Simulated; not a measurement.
# Single-point calculation of CH2O2

CH2O2 (molecule in a box, 5 atoms in the cell), computed with DFT PBE+D3(BJ), scalar-relativistic, plane waves, PAW, no spin polarisation.

The structure derives from an entry of the Crystallography Open Database. It belongs to a series of runs on one base structure; here: the molecular layer at its places in the relaxed adsorbed structure. Figures and captions count atoms from 1; the log counts them from 0 in places.

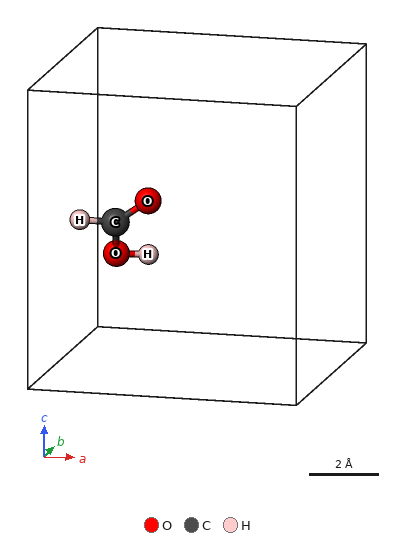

**Figure 1.** The structure as given in the input (ball-and-stick view of the cell of the calculation, with the vacuum cut short, seen slightly off an axis). An atom can appear more than once, as a periodic image.

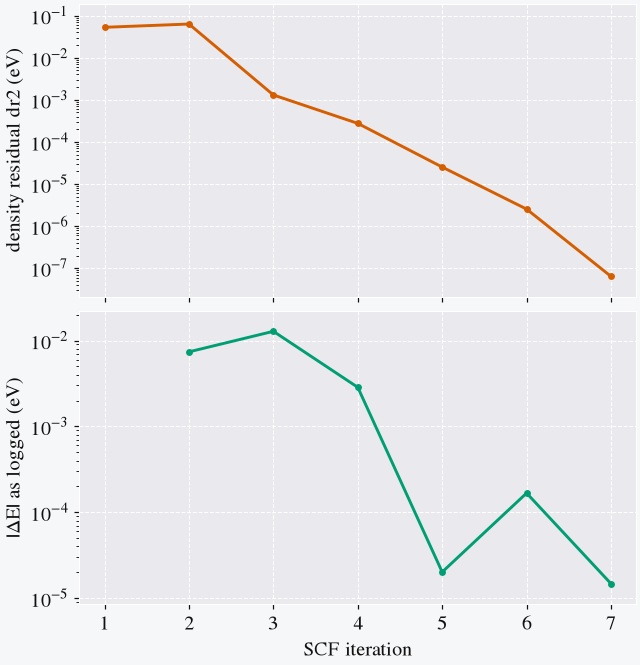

**Figure 2.** Convergence of the self-consistent field: density residual dr2 and size of the energy change against the SCF iteration. The residual falls almost steadily, with no more than small rises.

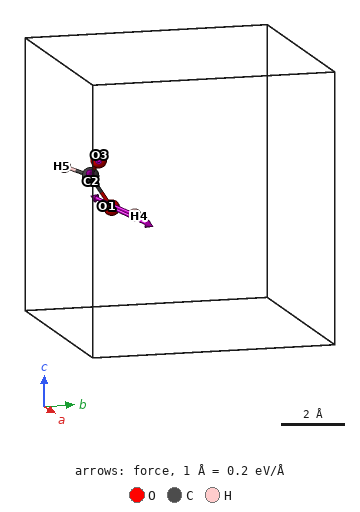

**Figure 3.** Forces on the atoms as pink arrows (ball-and-stick view of the cell of the calculation, with the vacuum cut short, seen slightly off an axis; atoms are numbered from 1 in the order of the input). The largest act on H4 (0.35 eV/Å); O1 (0.32 eV/Å). The geometry is not a stationary point of this energy.

The input and output of the run follow.

### Input file
```yaml
crystal:
  lattice:
    - [8.0601468066, 0.0, 0.0]
    - [0.0, 8.0601468066, 0.0]
    - [0.0, 0.0, 29.9684764922]
  atoms:
    - { symbol: O, position: [0.2560106703, 0.2859458966, 0.5899846576] }
    - { symbol: C, position: [0.2763883123, 0.1927654422, 0.627136978] }
    - { symbol: O, position: [0.3984291019, 0.1925879221, 0.6504742182] }
    - { symbol: H, position: [0.357605053, 0.3530995417, 0.5863991325] }
    - { symbol: H, position: [0.1642036136, 0.1162969696, 0.6326551972] }
basis:
  ecutwfc: 420
kpoints:
  mp_grid: { grid: [3, 3, 1] }
hamiltonian:
  xc: pbe
  dispersion: d3bj
scf:
  occupations: { method: gaussian, width: 0.1 }
output:
  forces: true
  eigenvalues: true
  write_density: true
  volumetric_format: npy
efield:
  axis: 3
  dipole_correction: true
  ramp_width: 0.04
```

Launch command:
```bash
dft run input.yaml --threads 8 --pin off --max-ram 20480MiB --backend cpu --events-out ev --progress --plain --runs-dir out
```

### What the program printed
```
Engine: dft, aarch64-unknown-linux-gnu
Pseudopotentials: kind: paw
Pseudopotential: O, paw, valence charge 6, recommended cutoff 420 eV (normal), O.paw
Pseudopotential: C, paw, valence charge 4, recommended cutoff 420 eV (normal), C.paw
Pseudopotential: H, paw, valence charge 1, recommended cutoff 420 eV (normal), H.paw
Functional definition: PBE
  parameter kappa = 0.804
  parameter beta = 0.06672455060314922
  exchange = pbe_x(kappa = kappa, mu = beta*pi^2/3)
  correlation = pbe_c(beta = beta)
Crystal: 5 atoms, lattice volume = 1946.931 Å³
Basis set: ecut = 420 eV, 38093 PW (Γ), exchange–correlation on 108×108×432 points (8 copies of the dense FFT grid, shifted against one another)
Bands: 14, of which v1, the nominal top of the filled ones, is band 9 counted from 1 (8 counted from 0)
Symmetry: 1 space group operations
Space group: P1 (ITA 1), of the structure as read, at distance tolerance 1.2e-4 Å
k-points: 5 of 9 (time reversal used)
Non-local potential: O, projectors of the file, l = 0: 2, l = 1: 2, l = 2: 1
Non-local potential: C, projectors of the file, l = 0: 2, l = 1: 2, l = 2: 1
Non-local potential: H, projectors of the file, l = 0: 2, l = 1: 1
PAW form: soft (Blöchl's): semilocal exchange-correlation on the pseudo side does not see the compensation charge
PAW one-centre angular grid: O, 110 points (default); XC on 64 Gauss nodes
PAW one-centre angular grid: C, 110 points (default); XC on 64 Gauss nodes
PAW one-centre angular grid: H, 110 points (default); XC on 64 Gauss nodes
Initial density: superposition of atomic densities (neutral atoms: chi_scale 0, normalization atom), corrected by the library's trained network
Initial wavefunctions: pseudopotential atomic-orbital guess
Functional: x = pbe(κ = 0.804, μ = 0.2195149727645171), c = pbe(β = 0.06672455060314922)
SCF iter   1: F=—  HF=-1416.701963 eV  |F-HF|=—  |Δ(HF+E_count)|=         —  Δρ=1.45e-3  dr2=5.27e-2  ethr=1.77e-3  p=-0.187 e·Å  D=-1.73e-2 V/Å  ΔV_dip=0.52 eV  dr2_dipole=4.31e-4  V_vac-E_F(+/−)=4.64/4.12 eV  ⟨swp⟩=8.2  Hψ=570  notcnv=0
efield: sawtooth ramp at fractional position 0.0984 (placed from the atoms, in the widest stretch of the axis that holds none; the zero of the levels goes with the place), width 0.0400; the density the first Hamiltonian is built on has a dipole p = -0.187 e·Å; the dipole correction subtracts the counter field D = -1.73e-2 V/Å, which shifts the + side's vacuum level by +0.52 eV against the − side's; the planar-averaged density in the ramp window peaks in size at 4.0e-7 e/Å³
preconditioner: auto → Resta (q_TF=auto, 1.250 Å⁻¹)  ε∞=1.1  [insulator: Δε(μ)=5.451 eV  Ē_g=10.677 eV  σ=0.100 eV  W_gap=1.00  n_scr=66 (ndim 8)  ℏωp=3.1 eV  f_vac=0.932  D(μ)=0.00/eV (n_scr^D=0)  ε∞_Penn≈1.1  vacuum switching on, ρ_ref=8.3e-3 e/Å³]
SCF iter   2: F=—  HF=-1416.709347 eV  |F-HF|=—  |Δ(HF+E_count)|=   7.38e-3  Δρ=1.93e-3  dr2=6.30e-2  ethr=2.93e-4  p=-0.234 e·Å  D=-2.17e-2 V/Å  ΔV_dip=0.65 eV  dr2_dipole=1.43e-4  V_vac-E_F(+/−)=4.58/3.93 eV  ⟨swp⟩=2.4  Hψ=176  notcnv=0  defer=4
SCF iter   3: F=—  HF=-1416.696580 eV  |F-HF|=—  |Δ(HF+E_count)|=   1.28e-2  Δρ=3.38e-4  dr2=1.30e-3  ethr=2.93e-4  p=-0.218 e·Å  D=-2.03e-2 V/Å  ΔV_dip=0.61 eV  dr2_dipole=9.53e-6  V_vac-E_F(+/−)=4.63/4.03 eV  ⟨swp⟩=2.0  Hψ=95  notcnv=0  defer=4
SCF iter   4: F=—  HF=-1416.699429 eV  |F-HF|=—  |Δ(HF+E_count)|=   2.85e-3  Δρ=1.37e-4  dr2=2.75e-4  ethr=7.22e-6  p=-0.230 e·Å  D=-2.13e-2 V/Å  ΔV_dip=0.64 eV  dr2_dipole=2.24e-7  V_vac-E_F(+/−)=4.65/4.01 eV  ⟨swp⟩=2.0  Hψ=126  notcnv=0  defer=4
SCF iter   5: F=—  HF=-1416.699449 eV  |F-HF|=—  |Δ(HF+E_count)|=   2.01e-5  Δρ=5.05e-5  dr2=2.52e-5  ethr=1.53e-6  p=-0.230 e·Å  D=-2.14e-2 V/Å  ΔV_dip=0.64 eV  dr2_dipole=1.49e-8  V_vac-E_F(+/−)=4.66/4.02 eV  ⟨swp⟩=3.0  Hψ=140  notcnv=0  defer=4
SCF iter   6: F=—  HF=-1416.699617 eV  |F-HF|=—  |Δ(HF+E_count)|=   1.67e-4  Δρ=1.47e-5  dr2=2.53e-6  ethr=1.40e-7  p=-0.230 e·Å  D=-2.14e-2 V/Å  ΔV_dip=0.64 eV  dr2_dipole=8.58e-10  V_vac-E_F(+/−)=4.66/4.02 eV  ⟨swp⟩=2.0  Hψ=110  notcnv=0  defer=5
SCF iter   7: F=-1416.699632 eV  HF=-1416.699631 eV  |F-HF|=3.95e-7  |Δ(HF+E_count)|=   1.47e-5  Δρ=2.37e-6  dr2=6.37e-8  ethr=5.56e-10  p=-0.231 e·Å  D=-2.14e-2 V/Å  ΔV_dip=0.64 eV  dr2_dipole=2.24e-11  V_vac-E_F(+/−)=4.66/4.02 eV  ⟨swp⟩=18.0  Hψ=637  notcnv=0
SCF 1 converged in 7 iterations: F = -1416.699632 eV  dr2 = 6.37e-8
  greatest PAW one-centre occupation: 0.880 electrons in one spin orbital (limit 2), on the O atom at site 2 (counted from 0), in its partial waves of l = 0
SCF converged after 7 iterations
Free energy (F): -1416.699632 eV
Harris-Foulkes:  -1416.699631 eV  (|F-HF|=3.95e-7)
Internal energy: -1416.699632 eV  (E = F + TS)
E sigma→0 (E₀):  -1416.699632 eV
Fermi energy:    -4.154709 eV
Dipole field:    D = -0.021429 V/Å  (p = -0.230563 e·Å, saw-weighted, corrected)
Work function:   Φ+ = 4.6600 eV   Φ− = 4.0178 eV
Levels:          The Fermi level and band energies are counted from a zero that moves with the ramp; work functions are not
--- Per-component energies (eV) ---
  E_band       = -261.415370
  E_kinetic    = 464.492961
  E_local      = -4375.423012  (includes V_loc(G=0)·N_el)
  E_nonlocal   = 127.186519
  E_hartree    = 1934.249127
  E_xc         = -210.168150
  E_vxc        = -266.247390  (∫ρ·V_xc dr)
  E_paw        = -416.856900  (= ΣΔE_a)
  E_vpaw       = -79.959330  (= ΣTr[D̂ρ^β])
  E_aug_tail   = 0.002361  (compensation charges beyond the density's cutoff)
  E_efield     = 0.002470  (sawtooth field / dipole correction)
  E_vefield    = 0.029662  (∫n·V_field dr)
  E_ewald      = 1059.866056
  E_disp       = -0.051065  (pairwise vdW)
  E_smearing   = -0.000000  (= −TS)
  E_closure    = -0.000000  (closes the sum)
  Σ components = -1416.699632   (vs F -1416.699632, Δ=0.00e0)
--- Forces (eV/Å), atoms counted from 1 ---
  atom   1  O      0.20201953     0.22170278    -0.09814266
  atom   2  C      0.09026657    -0.02954340     0.04444013
  atom   3  O     -0.03681880     0.00653495    -0.02806740
  atom   4  H     -0.26138414    -0.22336674     0.08727177
  atom   5  H      0.00597867     0.02461263    -0.00540495
  max |Σ_I F_I| component: 9.69e-5 eV/Å
--- Band table (eV; the first three rows and the last of 5) ---
  k-point 0: bands = ["-27.9514", "-25.7351", "-16.5345", "-12.7490", "-11.9314", "-11.0509", "-9.8453", "-8.0881", "-6.8232", "-1.4904", "-0.8783", "-0.0267", "0.0908", "0.3527"]
  k-point 1: bands = ["-27.9514", "-25.7351", "-16.5345", "-12.7489", "-11.9314", "-11.0510", "-9.8453", "-8.0879", "-6.8230", "-1.4844", "-0.7399", "0.0305", "0.2311", "0.4882"]
  k-point 2: bands = ["-27.9514", "-25.7351", "-16.5345", "-12.7491", "-11.9313", "-11.0509", "-9.8451", "-8.0881", "-6.8219", "-1.4880", "-0.7295", "0.0120", "0.2259", "0.4859"]
  k-point 4: bands = ["-27.9514", "-25.7351", "-16.5345", "-12.7490", "-11.9313", "-11.0511", "-9.8450", "-8.0879", "-6.8218", "-1.4813", "-0.5990", "0.0480", "0.4813", "0.6909"]
```

### Key numbers

| quantity | value |
| --- | --- |
| outcome | converged |
| electrons treated | 18 |
| free energy | −1416.6996 eV |
| Fermi energy | −4.155 eV |
| gap on the k-point mesh | 5.33 eV |
| largest force (length of the vector) | 0.355 eV/Å |
| hardware | 8 threads of Arm Neoverse V2, 24 GiB of memory available, shared host |
| wall time | 2.8 s (CPU time 20 s) |
| peak memory | 1.7 GiB |
